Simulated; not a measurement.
## Deformation potentials of SrTiO3 (Tausonite) by GW

Does the cheap functional get the change of gap under strain right for SrTiO3 (Tausonite)?

Program: an electronic-structure code. Level of theory: a semilocal functional, HSE06 and G0W0, plane waves, PAW. Results are calculated unless marked as measured.

**1. The structure**

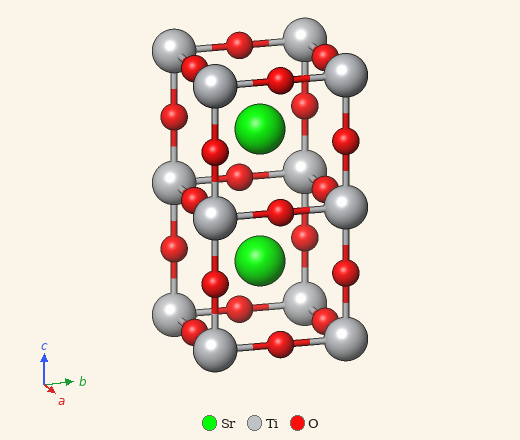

Start, viewed slightly off an axis; strontium green, titanium light grey, oxygen red. 1×1×2 cells are drawn. Some periodic images of atoms are drawn too.

The start is a cell from the Crystallography Open Database.

**2. Unstrained: relaxing the ions**

Gaps follow bond lengths, so the structure is brought to rest first.

This step: DFT, PBE, plane waves, PAW; PAW set soft_1.

input.yaml

```yaml
crystal:
  lattice:
    - [3.90528, 0.0, 0.0]
    - [0.0, 3.90528, 0.0]
    - [0.0, 0.0, 3.90528]
  atoms:
    - { symbol: Sr, position: [0.5, 0.5, 0.5] }
    - { symbol: Ti, position: [0.0, 0.0, 0.0] }
    - { symbol: O, position: [0.5, 0.0, 0.0] }
    - { symbol: O, position: [0.0, 0.5, 0.0] }
    - { symbol: O, position: [0.0, 0.0, 0.5] }
kpoints:
  mp_grid: { grid: [6, 6, 6] }
hamiltonian:
  xc: pbe
  pseudopotentials: { kind: paw, paw: { folder: soft_1 } }
scf:
  occupations: { method: fermi_dirac, width: 0.02 }
relax:
  f_tol: 0.01
```

Run with:

```console
$ dft run input.yaml --threads 2 --pin off --max-ram 73728MiB --backend cuda --events-out ev --progress --plain --runs-dir out --devices 1 --max-vram 13GiB
```

Numbers of over 12 decimals in the logs are rounded to 6 here.

What it wrote:

```text
GPUs: using 1 of 1 available (devices: 1).
Engine: dft, x86_64-unknown-linux-gnu
Pseudopotentials: kind: paw
Pseudopotential: Sr, paw, valence charge 10, recommended cutoff 420 eV (normal), soft_1/Sr.paw
Pseudopotential: Ti, paw, valence charge 12, recommended cutoff 420 eV (normal), soft_1/Ti.paw
Pseudopotential: O, paw, valence charge 6, recommended cutoff 420 eV (normal), soft_1/O.paw
Functional definition: PBE
  parameter kappa = 0.804
  parameter beta = 0.066725
  exchange = pbe_x(kappa = kappa, mu = beta*pi^2/3)
  correlation = pbe_c(beta = beta)
device memory: the entry about to start is reckoned to put 0.7 GiB on a device that reports 56.1 GiB free (of which the cap on the GPU budget leaves the run 13.0 GiB)
GPU FFT provider: cuFFT
GPU libraries: cuBLAS 13.8.2, cuFFT 12.4.0, cuSOLVER 12.3.4
Crystal: 5 atoms, lattice volume = 59.560 Å³
Basis set: ecut = 420 eV, 1189 PW (Γ), exchange–correlation on 54×54×54 points (8 copies of the dense FFT grid, shifted against one another)
Bands: 25, of which v1, the nominal top of the filled ones, is band 20 counted from 1 (19 counted from 0)
Symmetry: 48 space group operations
Space group: Pm-3m (ITA 221), of the structure as read, at distance tolerance 3.9e-5 Å
k-points: 20 of 216
Non-local potential: Sr, projectors of the file, l = 0: 3, l = 1: 2, l = 2: 2
Non-local potential: Ti, projectors of the file, l = 0: 3, l = 1: 2, l = 2: 3, l = 3: 1
Non-local potential: O, projectors of the file, l = 0: 2, l = 1: 2, l = 2: 1
PAW form: soft (Blöchl's): semilocal exchange-correlation on the pseudo side does not see the compensation charge
PAW one-centre angular grid: Sr, 110 points (default); XC on 64 Gauss nodes
PAW one-centre angular grid: Ti, 590 points (default); XC on 64 Gauss nodes
PAW one-centre angular grid: O, 110 points (default); XC on 64 Gauss nodes
Initial density: superposition of atomic densities (chi_scale 0.1, normalization cell, long waves kept (reshape's long-wave potential 0.00 eV rms))
Initial wavefunctions: pseudopotential atomic-orbital guess
GPU buffer pool allocated for 19683 grid points (all kernels)
GPU transforms: local potential and band sums: pruned to the plane-wave sphere, on 25×27×27
Functional: x = pbe(κ = 0.804, μ = 0.219515), c = pbe(β = 0.066725)
SCF iter   1: F=—  HF=-7754.634654 eV  |F-HF|=—  |Δ(HF+E_count)|=         —  Δρ=4.97e-2  dr2=1.43e0  ethr=3.10e-3  ⟨swp⟩=8.3  Hψ=2694  notcnv=0
preconditioner: auto → Resta (q_TF=auto, 2.553 Å⁻¹)  ε∞=5.2  [insulator: Δε(μ)=2.219 eV  Ē_g=12.876 eV  σ=0.020 eV  W_gap=1.00  n_scr=18 (ndim 8)  ℏωp=26.4 eV  f_vac=0.000  D(μ)=0.00/eV (n_scr^D=0)  ε∞_Penn≈5.2]
SCF iter   2: F=—  HF=-7754.526119 eV  |F-HF|=—  |Δ(HF+E_count)|=   1.09e-1  Δρ=2.87e-2  dr2=5.37e-1  ethr=3.10e-3  ⟨swp⟩=2.2  Hψ=744  notcnv=0  defer=20
SCF iter   3: F=—  HF=-7754.491442 eV  |F-HF|=—  |Δ(HF+E_count)|=   3.47e-2  Δρ=6.60e-3  dr2=1.26e-2  ethr=1.34e-3  ⟨swp⟩=2.5  Hψ=982  notcnv=0  defer=20
SCF iter   4: F=—  HF=-7754.495873 eV  |F-HF|=—  |Δ(HF+E_count)|=   4.43e-3  Δρ=2.39e-3  dr2=2.19e-3  ethr=3.14e-5  ⟨swp⟩=2.2  Hψ=871  notcnv=0  defer=20
SCF iter   5: F=—  HF=-7754.497272 eV  |F-HF|=—  |Δ(HF+E_count)|=   1.40e-3  Δρ=3.49e-4  dr2=6.72e-5  ethr=5.48e-6  ⟨swp⟩=2.1  Hψ=900  notcnv=0  defer=20
SCF iter   6: F=—  HF=-7754.498049 eV  |F-HF|=—  |Δ(HF+E_count)|=   7.77e-4  Δρ=1.21e-4  dr2=8.36e-6  ethr=1.68e-7  ⟨swp⟩=2.0  Hψ=869  notcnv=0  defer=20
SCF iter   7: F=—  HF=-7754.498053 eV  |F-HF|=—  |Δ(HF+E_count)|=   4.22e-6  Δρ=1.99e-5  dr2=2.76e-7  ethr=2.09e-8  ⟨swp⟩=2.1  Hψ=738  notcnv=0  defer=20
SCF iter   8: F=-7754.498053 eV  HF=-7754.498053 eV  |F-HF|=1.07e-9  |Δ(HF+E_count)|=   2.12e-7  Δρ=5.13e-6  dr2=1.49e-8  ethr=2.50e-10  ⟨swp⟩=5.0  Hψ=1931  notcnv=0
SCF 1 converged in 8 iterations: F = -7754.498053 eV  dr2 = 1.49e-8
[...]
relax step   1: F+E_penalty+E_count = -7754.49805343 eV  Δ(F+E_penalty+E_count) = +0.000e0 eV  max|allowed force component| = 2.385e-24 eV/Å  Δτ_max = 0.0000 Å  (8 SCF iters, accepted)
SCF converged after 8 iterations
Free energy (F): -7754.498053 eV
Harris-Foulkes:  -7754.498053 eV  (|F-HF|=1.07e-9)
Internal energy: -7754.498053 eV  (E = F + TS)
E sigma→0 (E₀):  -7754.498053 eV
Fermi energy:    10.909359 eV
--- Per-component energies (eV) ---
  E_band       = -205.994712
  E_kinetic    = 1022.211882
  E_local      = -2456.011527  (includes V_loc(G=0)·N_el)
  E_nonlocal   = 447.049094
  E_hartree    = 851.840606
  E_xc         = -510.509617
  E_vxc        = -580.842087  (∫ρ·V_xc dr)
  E_paw        = -4217.985796  (= ΣΔE_a)
  E_vpaw       = -342.081590  (= ΣTr[D̂ρ^β])
  E_aug_tail   = 0.002244  (compensation charges beyond the density's cutoff)
  E_ewald      = -2891.094941
  E_smearing   = -0.000000  (= −TS)
  E_closure    = 0.000000  (closes the sum)
  Σ components = -7754.498053   (vs F -7754.498053, Δ=0.00e0)
--- Forces (eV/Å), atoms counted from 1 ---
  atom   1  Sr     0.00000000    -0.00000000     0.00000000
  atom   2  Ti     0.00000000     0.00000000    -0.00000000
  atom   3  O     -0.00000000    -0.00000000     0.00000000
  atom   4  O     -0.00000000    -0.00000000     0.00000000
  atom   5  O     -0.00000000    -0.00000000    -0.00000000
  max |Σ_I F_I| component: 8.62e-25 eV/Å
--- Relaxed structure (1 steps of the walk, 1 accepted, 0 SCFs on fresh bases) ---
  F+E_penalty+E_count = -7754.49805343 eV   max|allowed force component| = 2.385e-24 eV/Å
  atoms:
    - { symbol: Sr, position: [0.5, 0.5, 0.5] }
    - { symbol: Ti, position: [0.0, 0.0, 0.0] }
    - { symbol: O, position: [0.5, 0.0, 0.0] }
    - { symbol: O, position: [0.0, 0.5, 0.0] }
    - { symbol: O, position: [0.0, 0.0, 0.5] }
```

Run time: 1.9 s. Hardware: 1 × NVIDIA H100 80GB HBM3 (shared by 6 runs) with 2 threads of AMD EPYC 7R13 (Zen 3), shared host; peak memory 0.96 GiB; 2 s of CPU time.

The forces vanish from the start, and no atom moves.

**3. Unstrained: PBE**

Edit input.yaml of step 2 so:

```diff
@@ -13,2 +13,5 @@
   mp_grid: { grid: [6, 6, 6] }
+  band_path:
+    path: [[0.0, 0.0, 0.0], [0.0, 0.5, 0.0], [0.5, 0.5, 0.0], [0.5, 0.5, 0.5]]
+    npoints: 1
 hamiltonian:
@@ -18,3 +21,6 @@
   occupations: { method: fermi_dirac, width: 0.02 }
-relax:
-  f_tol: 0.01
+  n_extra_bands: 5
+output:
+  eigenvalues: true
+  forces: true
+  stress: true
```

What it wrote:

```text
[...]
GPUs: using 1 of 1 available (devices: 1).
[...]
GPU FFT provider: cuFFT
GPU libraries: cuBLAS 13.8.2, cuFFT 12.4.0, cuSOLVER 12.3.4
Crystal: 5 atoms, lattice volume = 59.560 Å³
Basis set: ecut = 420 eV, 1189 PW (Γ), exchange–correlation on 54×54×54 points (8 copies of the dense FFT grid, shifted against one another)
Bands: 25, of which v1, the nominal top of the filled ones, is band 20 counted from 1 (19 counted from 0)
Symmetry: 48 space group operations
[...]
k-points: 20 of 216
[...]
GPU buffer pool allocated for 19683 grid points (all kernels)
[...]
SCF iter   1: F=—  HF=-7754.634654 eV  |F-HF|=—  |Δ(HF+E_count)|=         —  Δρ=4.97e-2  dr2=1.43e0  ethr=3.10e-3  ⟨swp⟩=8.3  Hψ=2694  notcnv=0
[...]
SCF iter   8: F=-7754.498053 eV  HF=-7754.498053 eV  |F-HF|=1.07e-9  |Δ(HF+E_count)|=   2.12e-7  Δρ=5.13e-6  dr2=1.49e-8  ethr=2.50e-10  ⟨swp⟩=11.0  Hψ=2556  notcnv=0
SCF 1 converged in 8 iterations: F = -7754.498053 eV  dr2 = 1.49e-8
[...]
NSCF: frozen V_eff on 4 k-points
SCF converged after 8 iterations
Free energy (F): -7754.498053 eV
[...]
Internal energy: -7754.498053 eV  (E = F + TS)
E sigma→0 (E₀):  -7754.498053 eV
Fermi energy:    10.909359 eV
[...]
--- Stress (GPa, compression-positive) ---
        4.302865      -0.000000       0.000000
       -0.000000       4.302865       0.000000
       -0.000000       0.000000       4.302865
  P = ⅓ Tr σ = 4.3029 GPa (43.029 kbar)
--- Band table (eV; the first three rows and the last of 20) ---
  k-point 0: bands = [... 16 lower, 8.7935, 9.6224, 9.6224, 9.6224, 11.8515, 11.8515, 11.8515, 14.3095, ... 1 higher]
  k-point 1: bands = [... 16 lower, 8.5669, 8.8661, 9.4735, 9.4735, 11.8913, 12.4218, 12.4218, 14.3150, ... 1 higher]
  k-point 2: bands = [... 16 lower, 7.8852, 8.1698, 9.3080, 9.3080, 11.9740, 13.3484, 13.3484, 14.3215, ... 1 higher]
  k-point 19: bands = [... 16 lower, 6.2407, 9.9611, 9.9611, 9.9611, 14.4491, 14.4491, 14.4491, 16.9433, ... 1 higher]
```

The job ended after 3.7 s (1 × NVIDIA H100 80GB HBM3 (shared by 6 runs) with 2 threads; peak memory 0.96 GiB).

The column dr2 measures how far the density is from self-consistency, as an energy; F and HF (Harris–Foulkes) agree once it is small.

This step gave:

```yaml
pressure: 4.303 GPa
gap: 1.890 eV
valence_top_at: R
conduction_bottom_at: Γ
least_direct_gap: 2.229 eV
```

The gap is indirect, with the least direct gap 0.34 eV higher. The pressure of 4 GPa says that this functional would expand the cell; it is kept.

**4. Unstrained: G0W0**

G0W0 replaces the xc potential by the self-energy, built once from these orbitals. Only a window of levels is corrected, while the sums run over the empty bands that the input names. This step takes PAW set soft_1 files.

This step: G0W0 on PBE, plane waves, PAW; PAW set soft_1.

input.yaml, the sections that differ from step 3:

```yaml
kpoints:
  mp_grid: { grid: [4, 4, 4] }
scf:
  occupations: { method: fixed }
gw:
  n_empty_bands: 224
  ecut_chi: 140
  qp_bands: [v2, c2]
  qp_kpoints: band_edges
  screening: { model: contour_deformation }
# crystal, hamiltonian: as in step 3
# output: removed
```

What it wrote:

```text
GPUs: using 1 of 1 available (devices: 1).
[...]
GPU FFT provider: cuFFT
GPU libraries: cuBLAS 13.8.2, cuFFT 12.4.0, cuSOLVER 12.3.4
Crystal: 5 atoms, lattice volume = 59.560 Å³
Basis set: ecut = 420 eV, 1189 PW (Γ)
Bands: 25, of which v1, the nominal top of the filled ones, is band 20 counted from 1 (19 counted from 0)
Symmetry: 48 space group operations
[...]
k-points: 10 of 64
[...]
GPU buffer pool allocated for 19683 grid points (all kernels)
[...]
SCF iter   1: F=—  HF=-7754.623308 eV  |F-HF|=—  |Δ(HF+E_count)|=         —  Δρ=4.99e-2  dr2=1.45e0  ethr=3.10e-3  ⟨swp⟩=4.2  Hψ=1029  notcnv=0  defer=22
[...]
SCF iter   9: F=-7754.480217 eV  HF=-7754.480217 eV  |F-HF|=2.20e-9  |Δ(HF+E_count)|=   4.55e-8  Δρ=2.30e-6  dr2=3.09e-9  ethr=2.50e-10  ⟨swp⟩=9.4  Hψ=984  notcnv=0
SCF 1 converged in 9 iterations: F = -7754.480217 eV  dr2 = 3.09e-9
[...]
NSCF: frozen V_eff on 10 k-points, pencils in batches of 32, up to order 100
[...]
G₀W₀ screening: q 1/10
[... further progress lines ...]
SCF converged after 9 iterations
Free energy (F): -7754.480217 eV
[...]
Internal energy: -7754.480217 eV  (E = F + TS)
E sigma→0 (E₀):  -7754.480217 eV
Fermi energy:    9.965625 eV
[...]
--- Band table (eV; the first three rows and the last of 10) ---
  k-point 0: bands = [... 16 lower, 8.7976, 9.6269, 9.6269, 9.6269, 11.8380, 11.8380, 11.8380, 14.2923, ... 1 higher]
  k-point 1: bands = [... 16 lower, 8.3073, 8.3641, 9.3844, 9.3844, 11.9183, 12.8943, 12.8943, 14.3013, ... 1 higher]
  k-point 2: bands = [... 16 lower, 7.6173, 7.9967, 9.2503, 9.2503, 12.0026, 13.7559, 13.7559, 14.3067, ... 1 higher]
  k-point 9: bands = [... 16 lower, 6.2415, 9.9656, 9.9656, 9.9656, 14.4354, 14.4354, 14.4354, 16.9445, ... 1 higher]
--- G₀W₀: contour deformation, 7 samples at zero and on the imaginary axis and 2 off it, 64 q-points, 224 empty bands' worth ---
  eigenvalues of the whole cell's RPA ε∞ on this k-mesh (on a slab, of 1 + 4πα/V) = 6.5412, 6.5412, 6.5412; static W/v taken at q = 0 is 0.152876
  bands read: the sum over 244 bands ends inside a degenerate multiplet in 4 slots, whose members it reads at an even weight; the widest, k=0: bands 244 to 246 (counted from 1) at 1/3 each
  gw.qp_kpoints: band_edges: 6 of 10 stored k-points solved, in 1 pass; an edge of the gap read off the rows below is read off those points alone
    valence top: of the k-points left out ik 7 came nearest to being solved in a further pass, in band 20 (counted from 1, as in the quasiparticle table): it holds the edge there only if its correction is more favourable than any solved in that band by at least 0.521 eV; those differ by 0.040 eV
    conduction bottom: of the k-points left out ik 3 came nearest to being solved in a further pass, in band 21 (counted from 1, as in the quasiparticle table): it holds the edge there only if its correction is more favourable than any solved in that band by at least 1.014 eV; those differ by 0.080 eV
    ik  band        ε_KS         Σx   Σc(E_QP)       V_xc       Z   E_QP_lin       E_QP  E_QP is
     0    19      9.6269   -26.3914     4.5143   -21.5155  0.7256     9.2626     9.2652  root
     0    20      9.6269   -26.3914     4.5143   -21.5155  0.7256     9.2626     9.2652  root
     0    21     11.8380   -12.6250    -6.5136   -20.3031  0.7372    13.0323    13.0025  root
     0    22     11.8380   -12.6250    -6.5136   -20.3031  0.7372    13.0323    13.0025  root
     1    19      9.3844   -26.1349     4.4992   -21.2600  0.7236     9.0058     9.0088  root
     1    20      9.3844   -26.1349     4.4992   -21.2600  0.7236     9.0058     9.0088  root
     1    21     11.9183   -12.7745    -6.6256   -20.5858  0.7341    13.1358    13.1040  root
     1    22     12.8943   -14.2172    -6.4848   -21.8816  0.7141    14.1107    14.0738  root
[...]
9    19      9.9656   -26.0821     4.7088   -21.0149  0.7170     9.6045     9.6072  root
     9    20      9.9656   -26.0821     4.7088   -21.0149  0.7170     9.6045     9.6072  root
     9    21     14.4354   -14.5039    -8.0464   -23.7947  0.6677    15.7451    15.6799  root
     9    22     14.4354   -14.5039    -8.0464   -23.7947  0.6677    15.7451    15.6799  root
```

Wall time 10 s (1 × NVIDIA H100 80GB HBM3 (shared by 6 runs) with 2 threads); peak memory 1.2 GiB; 8.9 s of CPU time.

This step gave:

* bands summed: 244
* RPA ε∞ on this mesh (eigenvalues): 6.541, 6.541, 6.541
* plane waves in the screening matrix: 251
* q-points in the mesh: 64
* G0W0 gap on the mesh: 3.395 eV
* k of the valence top: -0.5, -0.5, -0.5
* k of the conduction bottom: 0, 0, 0
* starting gap on the mesh: 1.872 eV
* Z at the valence top: 0.7170
* Z at the conduction bottom: 0.7372
* least direct G0W0 gap on the computed points: 3.737 eV

The gap on the mesh goes from 1.87 eV to 3.40 eV, a correction of +1.52 eV. Between the two edge states, bare exchange in place of the xc potential would open the gap by 12.75 eV, and correlation takes back 11.22 eV.

**5. Unstrained: HSE06**

The screened hybrid is the usual rung above semilocal functionals: a quarter of exact exchange, cut off beyond a few ångström.

This step: DFT, HSE06, plane waves, PAW; PAW set soft_1.

Edit input.yaml of step 4 so:

```diff
@@ -13,4 +13,7 @@
   mp_grid: { grid: [4, 4, 4] }
+  band_path:
+    path: [[0.0, 0.0, 0.0], [0.0, 0.5, 0.0], [0.5, 0.5, 0.0], [0.5, 0.5, 0.5]]
+    npoints: 1
 hamiltonian:
-  xc: pbe
+  xc: hse06
   pseudopotentials: { kind: paw, paw: { folder: soft_1 } }
@@ -18,7 +21,4 @@
   occupations: { method: fixed }
-gw:
-  n_empty_bands: 224
-  ecut_chi: 140
-  qp_bands: [v2, c2]
-  qp_kpoints: band_edges
-  screening: { model: contour_deformation }
+  n_extra_bands: 5
+output:
+  eigenvalues: true
```

What it wrote:

```text
[...]
GPUs: using 1 of 1 available (devices: 1).
[...]
davidson cushion auto → on  (no smearing: the cushion is to keep the highest requested band from converging to the state above it; pin scf.eigensolver.cushion to override)
[...]
GPU FFT provider: cuFFT
GPU libraries: cuBLAS 13.8.2, cuFFT 12.4.0, cuSOLVER 12.3.4
Crystal: 5 atoms, lattice volume = 59.560 Å³
Basis set: ecut = 420 eV, 1189 PW (Γ)
Bands: 25, of which v1, the nominal top of the filled ones, is band 20 counted from 1 (19 counted from 0)
Symmetry: 48 space group operations
[...]
k-points: 10 of 64
[...]
GPU buffer pool allocated for 19683 grid points (all kernels)
[...]
SCF iter   1: F=—  HF=-7754.350494 eV  |F-HF|=—  |Δ(HF+E_count)|=         —  Δρ=4.69e-2  dr2=1.22e0  ethr=1.00e-1  ⟨swp⟩=4.3  Hψ=727  notcnv=0
[...]
hybrid outer 2: dexx = +1.961e-6 eV, tail = 5.93e-8 eV, Δε = 2.58e-3 eV (about 7.30e-5 eV left of the loop's levels)
[...]
hybrid SCF converged: 2 outer / 11 inner (+6 warm-up), last move |dexx| = 1.96e-6 eV, tail = 5.93e-8 eV
Stability not checked: this state was not tested for a lower state beside it, because the functional holds exact exchange (a hybrid, or Hartree-Fock), whose exchange loop this test does not read (fock_operator; see scf.lower_state_search)
Free energy (F): -7756.206601 eV
Frozen-core exchange: fock
[...]
Internal energy: -7756.206601 eV  (E = F + TS)
E sigma→0 (E₀):  -7756.206601 eV
Fermi energy:    8.939191 eV
[...]
--- Band table (eV; the first three rows and the last of 10) ---
  k-point 0: bands = [... 16 lower, 7.6779, 8.5701, 8.5701, 8.5701, 12.2678, 12.2678, 12.2678, 14.6881, ... 1 higher]
  k-point 1: bands = [... 16 lower, 7.1673, 7.2472, 8.3075, 8.3075, 12.3575, 13.3928, 13.3928, 14.6994, ... 1 higher]
  k-point 2: bands = [... 16 lower, 6.4409, 6.8711, 8.1518, 8.1518, 12.4521, 14.3801, 14.3801, 14.7065, ... 1 higher]
  k-point 9: bands = [... 16 lower, 4.9173, 8.9392, 8.9392, 8.9392, 15.1979, 15.1979, 15.1979, 17.6260, ... 1 higher]
```

Run time: 8.3 s. Hardware: 1 × NVIDIA H100 80GB HBM3 (shared by 6 runs) with 2 threads; peak memory 1.1 GiB; 11 s of CPU time.

This step gave:

| Quantity | Value |
| --- | --- |
| gap | 3.329 eV |
| valence top at | R |
| conduction bottom at | Γ |
| least direct gap | 3.698 eV |
| exact-exchange fraction | 0.25 |

The gap stands +1.44 eV against PBE.

**6. Hydrostatic +1.0 %: relaxing the ions**

This step: DFT, PBE, plane waves, PAW; PAW set soft_1.

The cell differs from the one that the last finished run ended in (a 3.905 → 3.944 Å, b 3.905 → 3.944 Å, c 3.905 → 3.944 Å).

input.yaml

```yaml
crystal:
  lattice:
    - [3.9443328, 0.0, 0.0]
    - [0.0, 3.9443328, 0.0]
    - [0.0, 0.0, 3.9443328]
  atoms:
    - { symbol: Sr, position: [0.5, 0.5, 0.5] }
    - { symbol: Ti, position: [0.0, 0.0, 0.0] }
    - { symbol: O, position: [0.5, 0.0, 0.0] }
    - { symbol: O, position: [0.0, 0.5, 0.0] }
    - { symbol: O, position: [0.0, 0.0, 0.5] }
kpoints:
  mp_grid: { grid: [6, 6, 6] }
hamiltonian:
  xc: pbe
  pseudopotentials: { kind: paw, paw: { folder: soft_1 } }
scf:
  occupations: { method: fermi_dirac, width: 0.02 }
relax:
  f_tol: 0.01
output:
  write_density: true
  write_potential: true
  elf: true
  volumetric_format: npy
```

What it wrote:

```text
GPUs: using 1 of 1 available (devices: 1).
[...]
GPU FFT provider: cuFFT
GPU libraries: cuBLAS 13.8.2, cuFFT 12.4.0, cuSOLVER 12.3.4
Crystal: 5 atoms, lattice volume = 61.365 Å³
Basis set: ecut = 420 eV, 1213 PW (Γ), exchange–correlation on 54×54×54 points (8 copies of the dense FFT grid, shifted against one another)
Bands: 25, of which v1, the nominal top of the filled ones, is band 20 counted from 1 (19 counted from 0)
[...]
k-point 19: bands = [... 16 lower, 5.9127, 9.5484, 9.5484, 9.5484, 13.8479, 13.8479, 13.8479, 16.4120, ... 1 higher]
--- Relaxed structure (1 steps of the walk, 1 accepted, 0 SCFs on fresh bases) ---
  F+E_penalty+E_count = -7754.51575470 eV   max|allowed force component| = 3.564e-27 eV/Å
  atoms:
    - { symbol: Sr, position: [0.5, 0.5, 0.5] }
    - { symbol: Ti, position: [0.0, 0.0, 0.0] }
    - { symbol: O, position: [0.5, 0.0, 0.0] }
    - { symbol: O, position: [0.0, 0.5, 0.0] }
    - { symbol: O, position: [0.0, 0.0, 0.5] }
[key lines of the parts left out:]
SCF converged after 8 iterations
Free energy (F): -7754.515755 eV
Fermi energy:    10.467907 eV
```

Run time: 3.2 s. Hardware: 1 × NVIDIA H100 80GB HBM3 (shared by 6 runs) with 2 threads; peak memory 0.98 GiB; 2.4 s of CPU time.

The forces vanish from the start, and no atom moves.

[end of part 1 of 4]

[Paths, hosts, dates, memory and timing lines, banners, echoed tables and standing remarks are left out of the program output.]

[Logs are printed without paths, hosts, clocks, repeated set-up lines and the standing remarks that a program may print on its own settings, such as how far it seeks lower states.]

[Runs of the session that timed out or met a known fault of the program may be left out.]

[Cells called generated may have been cut or substituted from an entry of the Crystallography Open Database or the Materials Project.]

[Hosts, paths, dates, database ids (printed as entryN), source tags and the programs' standing remarks are cut or masked in the printed files.]
